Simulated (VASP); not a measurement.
Single-point calculation of Mo (part 1 of 3)

The run: single-point calculation of Mo (Im-3m, 18 atoms in the cell). Method and program: Kohn-Sham DFT of a periodic cell, LDA, VASP PAW LDA potentials, recommended, no spin polarisation (VASP 6.6.1).

The structure derives from a Materials Project entry. It belongs to a series of runs on one base structure; here: grid = ENCUT=400 dk=0.9 cell=3x3x2 ISMEAR=1 SIGMA=0.1 LREAL=Auto EDIFF=1e-06.

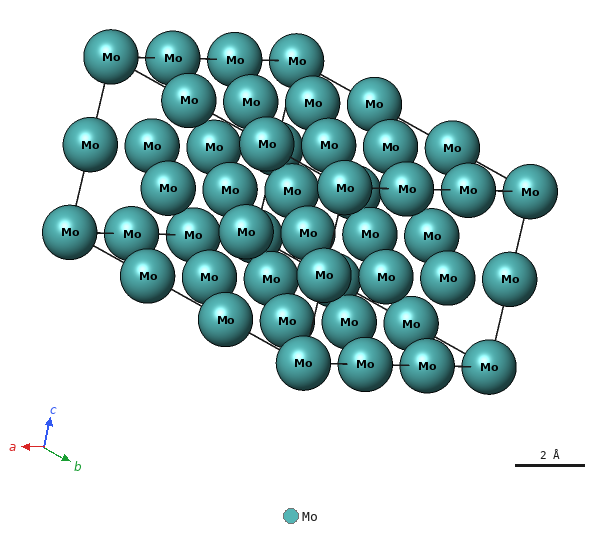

*The input geometry (spheres-only view of the cell of the calculation, seen at an oblique angle). An atom can appear more than once, as a periodic image.*

### Key numbers

| quantity | value |
| --- | --- |
| outcome | converged |
| space group (tolerance 0.01 Å) | Im-3m (229) |
| electrons treated | 252 |
| free energy | −217.8861 eV |
| gap on the k-point mesh | none (metallic) |
| pressure | −12.93 GPa |
| largest force (length of the vector) | under 0.001 eV/Å |
| hardware | 1 thread of Intel Xeon (Sapphire Rapids), 256 GiB of memory available, shared host |

### Remarks

Settings chosen away from the usual ones: grid = ENCUT=400 dk=0.9 cell=3x3x2 ISMEAR=1 SIGMA=0.1 LREAL=Auto EDIFF=1e-06. The settings depart from the standard set-up of this series, which can bear on the numbers.

### INCAR
```
PREC = Accurate
ENCUT = 400
EDIFF = 1E-6
ISMEAR = 1
SIGMA = 0.1
LREAL = Auto
LASPH = True
NELM = 120
ALGO = Fast
ISIF = 2
LWAVE = False
LCHARG = False
GGA = CA
NBANDS = 143
```

### KPOINTS
```
Automatic mesh
0
Gamma
  2 2 2
```

### POSCAR
```
Mo
1.0
   -4.7514269157      4.7514269157      4.7514269157
    4.7514269157     -4.7514269157      4.7514269157
    3.1676179438      3.1676179438     -3.1676179438
Mo
18
Direct
    0.0000000000      0.0000000000      0.0000000000
    0.0000000000      0.0000000000      0.5000000000
    0.0000000000      0.3333333333      0.0000000000
    0.0000000000      0.3333333333      0.5000000000
    0.0000000000      0.6666666667      0.0000000000
    0.0000000000      0.6666666667      0.5000000000
    0.3333333333      0.0000000000      0.0000000000
    0.3333333333      0.0000000000      0.5000000000
    0.3333333333      0.3333333333      0.0000000000
    0.3333333333      0.3333333333      0.5000000000
    0.3333333333      0.6666666667      0.0000000000
    0.3333333333      0.6666666667      0.5000000000
    0.6666666667      0.0000000000      0.0000000000
    0.6666666667      0.0000000000      0.5000000000
    0.6666666667      0.3333333333      0.0000000000
    0.6666666667      0.3333333333      0.5000000000
    0.6666666667      0.6666666667      0.0000000000
    0.6666666667      0.6666666667      0.5000000000
```

Launched with:
```bash
cat potpaw_LDA.64/Mo_sv/POTCAR > POTCAR
mpirun -np 1 vasp_std > vasp.out
```

### OSZICAR
```
N       E                     dE             d eps       ncg     rms          rms(c)
DAV:   1     0.314397340136E+04    0.31440E+04   -0.13425E+05  1740   0.154E+03
DAV:   2    -0.552057582102E+02   -0.31992E+04   -0.31395E+04  1766   0.561E+02
DAV:   3    -0.224010203610E+03   -0.16880E+03   -0.16235E+03  2281   0.109E+02
DAV:   4    -0.231350897700E+03   -0.73407E+01   -0.71485E+01  2072   0.158E+01
DAV:   5    -0.231575465863E+03   -0.22457E+00   -0.22098E+00  2088   0.255E+00    0.633E+01
RMM:   6    -0.219558723827E+03    0.12017E+02   -0.24193E+01  1716   0.165E+01    0.164E+01
RMM:   7    -0.217893379448E+03    0.16653E+01   -0.11852E+01  1834   0.847E+00    0.564E+00
RMM:   8    -0.217875165863E+03    0.18214E-01   -0.13429E+00  2043   0.297E+00    0.162E+00
RMM:   9    -0.217879957711E+03   -0.47918E-02   -0.34174E-01  2045   0.123E+00    0.504E-01
RMM:  10    -0.217883866966E+03   -0.39093E-02   -0.63752E-02  2094   0.616E-01    0.279E-01
RMM:  11    -0.217885606491E+03   -0.17395E-02   -0.18172E-02  2297   0.216E-01    0.114E-01
RMM:  12    -0.217885914114E+03   -0.30762E-03   -0.33103E-03  2282   0.884E-02    0.983E-02
RMM:  13    -0.217886048514E+03   -0.13440E-03   -0.14149E-03  2305   0.425E-02    0.489E-03
RMM:  14    -0.217886088887E+03   -0.40373E-04   -0.40866E-04  1937   0.192E-02    0.283E-03
RMM:  15    -0.217886114664E+03   -0.25777E-04   -0.25876E-04  1575   0.972E-03    0.163E-03
RMM:  16    -0.217886122408E+03   -0.77439E-05   -0.77164E-05  1339   0.463E-03    0.240E-03
RMM:  17    -0.217886128808E+03   -0.64000E-05   -0.64041E-05   952   0.261E-03    0.972E-04
RMM:  18    -0.217886130562E+03   -0.17541E-05   -0.17513E-05   829   0.179E-03    0.743E-04
RMM:  19    -0.217886132137E+03   -0.15752E-05   -0.15742E-05   714   0.126E-03    0.832E-04
RMM:  20    -0.217886132543E+03   -0.40610E-06   -0.41038E-06   918   0.107E-03
   1 F= -.21788613E+03 E0= -.21788109E+03  d E =-.151400E-01
```

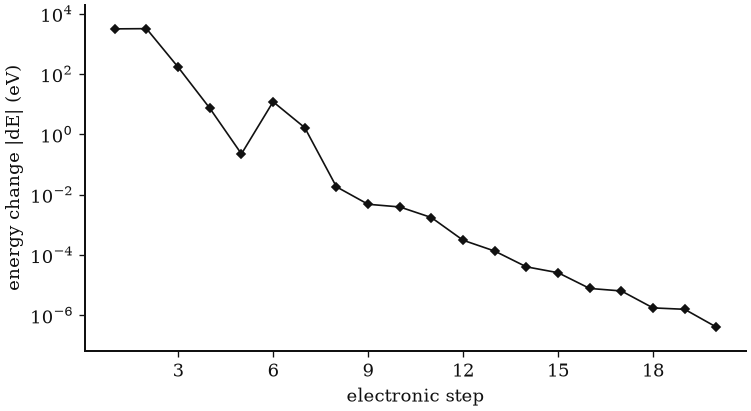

*Convergence of the self-consistent field: energy change |dE| against the electronic step.*

It takes 20 electronic steps. The density is held fixed in the first few steps, and dE rises again when its update begins.

### Parts of OUTCAR
```
PREC = Accurate
   ENCUT = 400
   EDIFF = 1E-6
   ISMEAR = 1
   LREAL = Auto
   LASPH = True
   NELM = 120
   ISIF = 2
   GGA = CA

 Found      6 irreducible k-points:

 Following reciprocal coordinates:
            Coordinates               Weight
  0.000000  0.000000  0.000000      1.000000
  0.500000  0.000000  0.000000      2.000000
  0.500000  0.500000  0.000000      1.000000
  0.000000  0.000000  0.500000      1.000000
  0.500000  0.500000  0.500000      1.000000
  0.500000  0.000000  0.500000      2.000000
   k-points           NKPTS =      6   k-points in BZ     NKDIM =      6   number of bands    NBANDS=    143
   number of dos      NEDOS =    301   number of ions     NIONS =     18
   total plane-waves  NPLWV = 104976
   dimension x,y,z NGX =    54 NGY =   54 NGZ =   36
   dimension x,y,z NGXF=   108 NGYF=  108 NGZF=   72
   ions per type =              18
   NGX,Y,Z   is equivalent  to a cutoff of  10.91, 10.91, 10.91 a.u.
   NGXF,Y,Z  is equivalent  to a cutoff of  21.82, 21.82, 21.82 a.u.
 SYSTEM =  unknown system
   PREC   = accura    normal or accurate (medium, high low for compatibility)
   ISTART =      0    job   : 0-new  1-cont  2-samecut
   ICHARG =      2    charge: 1-file 2-atom 10-const
   ISPIN  =      1    spin polarized calculation?
   LNONCOLLINEAR =      F non collinear calculations
   LSORBIT =      F    spin-orbit coupling
   LASPH  =      T    aspherical Exc in radial PAW
   ENCUT  =  400.0 eV  29.40 Ry    5.42 a.u.  13.42 13.42  8.95*2*pi/ulx,y,z
   NELM   =    120;   NELMIN=  2; NELMDL= -5     # of ELM steps
   EDIFF  = 0.1E-05   stopping-criterion for ELM
   LREAL  =      T    real-space projection
   EDIFFG = 0.1E-04   stopping-criterion for IOM
   NSW    =      0    number of steps for IOM
   IBRION =     -1    ionic relax: 0-MD 1-quasi-New 2-CG
   NFREE  =      0    steps in history (QN), initial steepest desc. (CG)
   ISIF   =      2    stress and relaxation
   ISYM   =      2    0-nonsym 1-usesym 2-fastsym
   POTIM  = 0.5000    time-step for ionic-motion
   TEBEG  =    0.0;   TEEND  =   0.0 temperature during run
   PSTRESS=    0.0 pullay stress
   NELECT =     252.0000    total number of electrons
   NUPDOWN=      -1.0000    fix difference up-down
   EMIN   =  10.00;   EMAX   =-10.00  energy-range for DOS
   EFERMI =   0.00;   METHOD = LEGACY
   ISMEAR =     1;   SIGMA  =   0.10  broadening in eV -4-tet -1-fermi 0-gaus
   EFERMI_NEDOS =   21; number of points for ismear=-14 and -15
   IALGO  =     68    algorithm
   IMIX   =      4    mixing-type and parameters
     AMIX     =   0.40;   BMIX     =  1.00
     AMIX_MAG =   1.60;   BMIX_MAG =  1.00
  volume/ion in A,a.u.               =      15.89       107.24
  Fermi-wavevector in a.u.,A,eV,Ry     =   1.569380  2.965698 33.510508  2.462953
  Thomas-Fermi vector in A             =   2.671271
   LORBIT       =      0    0 simple, 1 ext, 2 COOP (PROOUT), +10 PAW based schemes
   GGA     = CA    functional components
   LHFCALC =     F    Hartree Fock is set to
   AEXX    =    0.0000 exact exchange contribution
   IVDW    =     0    specifies the selected vdW correction
   LEPSILON=     F    determine dielectric tensor
   LRPA    =     F    only Hartree local field effects (RPA)
 non-spin polarized calculation
 RMM-DIIS sequential band-by-band and
 Methfessel and Paxton  Order N= 1 SIGMA  =   0.10
  energy-cutoff  :      400.00
  volume of cell :      286.05
 maximum number of plane-waves:      5232
 NGX is ok and might be reduce to    54
   NGX = 27   NGY = 27   NGZ = 17

 number of electron     252.0000101 magnetization

 Free energy of the ion-electron system (eV)
  ---------------------------------------------------
  ext. energy  EPLUGINS =         0.00000000
  ---------------------------------------------------
  free energy    TOTEN  =      -217.88613254 eV

  energy without entropy =     -217.87099257  energy(sigma->0) =     -217.88108589

 E-fermi :  11.9773     XC(G=0): -13.5144     alpha+bet :-19.5984

 val. band max:       11.9488787784   @ k =   0.5000   0.0000   0.0000
 cond. band min:      12.0708256642   @ k =   0.5000   0.5000   0.5000
 fundamental gap:      0.1219468858
 Fermi energy:        11.9773455057

 k-point     1 :       0.0000    0.0000    0.0000
  band No.  band energies     occupation
      1     -48.7477      2.00000
      2     -48.5583      2.00000
      3     -48.5583      2.00000
      4     -48.5583      2.00000
      5     -48.5583      2.00000
      6     -48.5582      2.00000
      7     -48.5582      2.00000
      8     -48.4940      2.00000
      9     -48.4940      2.00000
     10     -48.4940      2.00000
     11     -48.4940      2.00000
     12     -48.4938      2.00000
     13     -48.4616      2.00000
     14     -48.4616      2.00000
     15     -48.4274      2.00000
     16     -48.4274      2.00000
     17     -48.3601      2.00000
     18     -48.3601      2.00000
     19     -23.5804      2.00000
     20     -23.4067      2.00000
     21     -23.4067      2.00000
     22     -23.4067      2.00000
     23     -23.4067      2.00000
     24     -23.2999      2.00000
     25     -23.2999      2.00000
     26     -23.2694      2.00000
     27     -23.2694      2.00000
     28     -23.2629      2.00000
     29     -23.2629      2.00000
     30     -23.2540      2.00000
     31     -23.2540      2.00000
     32     -23.2540      2.00000
     33     -23.2540      2.00000
     34     -23.1727      2.00000
     35     -23.1727      2.00000
     36     -23.1607      2.00000
     37     -23.1607      2.00000
     38     -23.0265      2.00000
     39     -23.0265      2.00000
     40     -23.0103      2.00000
     41     -23.0103      2.00000
     42     -22.9446      2.00000
     43     -22.9446      2.00000
     44     -22.7480      2.00000
     45     -22.7480      2.00000
     46     -22.7480      2.00000
     47     -22.7480      2.00000
     48     -22.6469      2.00000
     49     -22.5653      2.00000
     50     -22.5653      2.00000
     51     -22.5587      2.00000
     52     -22.5587      2.00000
     53     -22.5587      2.00000
     54     -22.5587      2.00000
     55     -22.5424      2.00000
     56     -22.5424      2.00000
     57     -22.3977      2.00000
     58     -22.3977      2.00000
     59     -22.3400      2.00000
     60     -22.3400      2.00000
     61     -22.3400      2.00000
     62     -22.3400      2.00000
     63     -22.2456      2.00000
     64     -22.2394      2.00000
     65     -22.2394      2.00000
     66     -22.2354      2.00000
     67     -22.2325      2.00000
     68     -22.2317      2.00000
     69     -22.2317      2.00000
     70     -22.2317      2.00000
     71     -22.2317      2.00000
     72     -22.2171      2.00000
     73       5.0257      2.00000
     74       6.9553      2.00000
     75       7.2385      2.00000
     76       7.2385      2.00000
     77       7.2385      2.00000
     78       7.2385      2.00000
     79       7.2414      2.00000
     80       7.2414      2.00000
     81       7.5037      2.00000
     82       7.5037      2.00000
     83       7.7929      2.00000
     84       7.7929      2.00000
     85       7.7993      2.00000
     86       7.7993      2.00000
     87       7.7993      2.00000
     88       7.7993      2.00000
     89       8.4501      2.00000
     90       8.4501      2.00000
     91       8.6144      2.00000
     92       8.6144      2.00000
     93       8.8331      2.00000
     94       8.8331      2.00000
     95       8.8540      2.00000
     96       9.1540      2.00000
     97       9.1540      2.00000
     98       9.1540      2.00000
     99       9.1540      2.00000
    100       9.2784      2.00000
    101       9.2784      2.00000
    102       9.2784      2.00000
    103       9.2784      2.00000
    104       9.2875      2.00000
    105       9.2875      2.00000
    106       9.9072      2.00000
    107       9.9072      2.00000
    108       9.9135      2.00000
    109       9.9135      2.00000
    110      10.4086      2.00000
    111      10.4086      2.00000
    112      10.8415      2.00000
    113      10.8448      2.00000
    114      10.8579      2.00000
    115      11.2774      2.00000
    116      11.2774      2.00000
    117      11.2774      2.00000
    118      11.2774      2.00000
    119      11.4912      2.00000
    120      11.4912      2.00000
    121      11.4950      2.00000
    122      11.4950      2.00000
    123      11.4950      2.00000
    124      11.4950      2.00000
    125      13.2088     -0.00000
    126      13.2093     -0.00000
    127      13.3796     -0.00000
    128      13.3810     -0.00000
    129      13.5655     -0.00000
    130      13.5662     -0.00000
    131      13.5673     -0.00000
    132      13.5729     -0.00000
    133      13.5956     -0.00000
    134      13.5959     -0.00000
    135      13.5974     -0.00000
    136      13.5996     -0.00000
    137      13.6017     -0.00000
    138      13.6612     -0.00000
```
